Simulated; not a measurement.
# LuSb: crystal structure

LuSb in the cubic space group Fm3̄m, a = 5.911 Å. The picture shows the structure after relaxing cell and atoms with PBEsol with D3(BJ) dispersion.

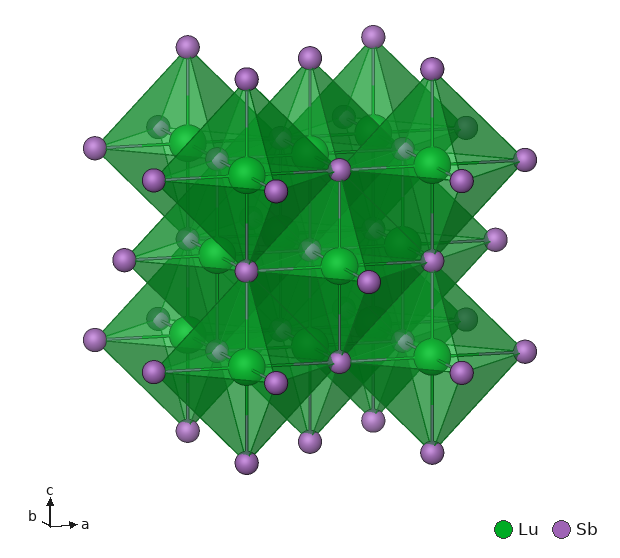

The Lu atoms sit inside the shaded polyhedra. Thin lines mark the conventional cell. Atoms beyond the cell are drawn where they complete the neighbours of those inside.

Each Lu has six Sb neighbours, 2.96 Å away, at the corners of a regular octahedron. The LuSb₆ octahedra share edges and corners with one another. Each Sb is bound to six Lu. Taken together, the bonds run through the whole crystal in three dimensions.

With 4 formula units in a cell of 206.6 Å³ the density is 9.54 g/cm³.

Cost of the run (cell relaxation, PBEsol+D3(BJ), LuSb, 2 atoms, k-mesh 10×10×10, cutoff 420 eV): 6.3 s of wall time on 4 threads of Arm Neoverse V2, shared host.
